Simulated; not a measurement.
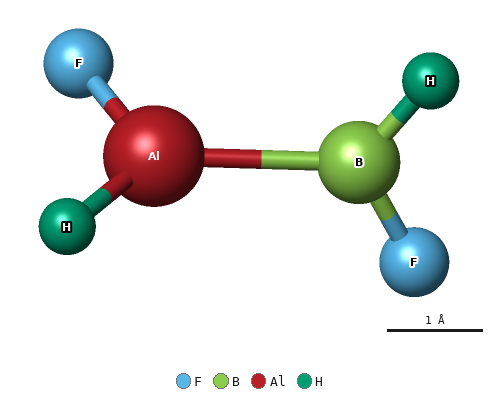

Figure 1. The structure (ball-and-stick view, seen at a tilt). Sticks mark near contacts. Bond lengths as drawn: Al–B 2.16 Å, Al–F 1.66 Å, Al–H 1.58 Å, B–F 1.33 Å and B–H 1.21 Å.

# Run report: AlBH2F2, single-point calculation

System: AlBH2F2, multiplicity 9.
Method: UKS B3LYP5/6-31G*.

Some settings of this run were made unusual or wrong on purpose. The geometry comes from this level: PBE0-D4/def2-TZVP.

**Input**
```yaml
crystal:
  periodic: [false, false, false]
  atoms:
    - {symbol: F, position_ang: [1.185377, -0.904880, -1.540497]}
    - {symbol: B, position_ang: [0.718795, 0.148659, -0.883251]}
    - {symbol: Al, position_ang: [-0.580280, -0.132854, 0.822849]}
    - {symbol: F, position_ang: [-2.192553, 0.149712, 0.571616]}
    - {symbol: H, position_ang: [1.082783, 1.215056, -1.315847]}
    - {symbol: H, position_ang: [-0.172022, -0.539792, 2.298930]}
basis:
  gaussian: {orbitals: "6-31G*"}
magnetization: {spin_polarized: true, initial_magnetization: 8}
hamiltonian: {xc: {name: B3LYP5}}
accuracy: high
output: {forces: true}
```

Run as:
```bash
dft run in.yaml --threads 2 --pin off --events-out ev --progress --plain --max-ram 4352MiB
```

**What the program printed**
```
Functional definition: B3LYP5
  name "B3LYP5"
  cite "Stephens, Devlin, Chabalowski & Frisch, J. Phys. Chem. 98, 11623 (1994) doi:10.1021/j100096a001"
  cite "Becke, Phys. Rev. A 38, 3098 (1988) doi:10.1103/PhysRevA.38.3098"
  cite "Lee, Yang & Parr, Phys. Rev. B 37, 785 (1988) doi:10.1103/PhysRevB.37.785"
  cite "Vosko, Wilk & Nusair, Can. J. Phys. 58, 1200 (1980) doi:10.1139/p80-159"
  parameter a0 = 0.2
  parameter ax = 0.72
  parameter ac = 0.81
  exchange = (1 - a0 - ax)*slater_x + ax*b88_x + a0*exact_x
  correlation = (1 - ac)*vwn5_c + ac*lyp_c
1384 factors; integrals over basis functions are off by at most 4.5e-9 eV
mean field evaluation 1: about -12698.3750 eV, gradient 3.5e1 eV
mean field evaluation 2: about -12673.1056 eV, gradient 8.3e1 eV
mean field evaluation 4: about -12694.7978 eV, gradient 4.6e1 eV
mean field evaluation 8: about -12709.1117 eV, gradient 2.1e0 eV
mean field evaluation 16: about -12709.3200 eV, gradient 1.0e-2 eV
mean field evaluation 32: about -12709.3200 eV, gradient 2.3e-4 eV
mean field evaluation 64: about -12708.4814 eV, gradient 4.8e0 eV
mean field -12709.32002954 eV, -467.0588963990 hartree, gradient 6.0e-8 eV, S^2 20.004966; 6 other end points of the search recorded, 0 dependent functions left out
the calculation of the forces begins
reference -12709.32006614 eV, -467.0588977442 hartree; 23, 15 occupied and 45, 53 virtual orbitals, 1384 factors
Total energy: -12709.32006614 eV, -467.0588977442 hartree
Atom 0 at     1.185377    -0.904880    -1.540497 Å, force     1.355869    -1.104981    -1.736280 eV/Å
Atom 1 at     0.718795     0.148659    -0.883251 Å, force    -1.530499    -0.524799     0.873818 eV/Å
Atom 2 at    -0.580280    -0.132854     0.822849 Å, force     5.718794    -1.046487     0.312798 eV/Å
Atom 3 at    -2.192553     0.149712     0.571616 Å, force    -8.072773     1.597101    -1.768786 eV/Å
Atom 4 at     1.082783     1.215056    -1.315847 Å, force     1.721110     2.390606    -2.328511 eV/Å
Atom 5 at    -0.172022    -0.539792     2.298930 Å, force     0.807498    -1.311440     4.646961 eV/Å
Dipole moment:     0.168404     0.304696    -0.462261 e Å
```

**What the run reported**

| quantity | value |
| --- | --- |
| outcome | converged |
| total energy | −12709.3201 eV |
| ⟨S²⟩ | 20.005 |
| SCF solution under orbital rotations | stable |
| largest force (length of the vector) | 8.417 eV/Å |
| dipole moment | 2.78 D |
| hardware | 2 threads of Arm Neoverse V2, 23 GiB of memory available, shared host |
| wall time | 11 s (CPU time 21 s) |
| peak memory | 0.29 GiB |

**What went wrong**

A setting was made wrong on purpose: spin. The run converged all the same; its numbers are those of the faulty input and shouldn't be used.
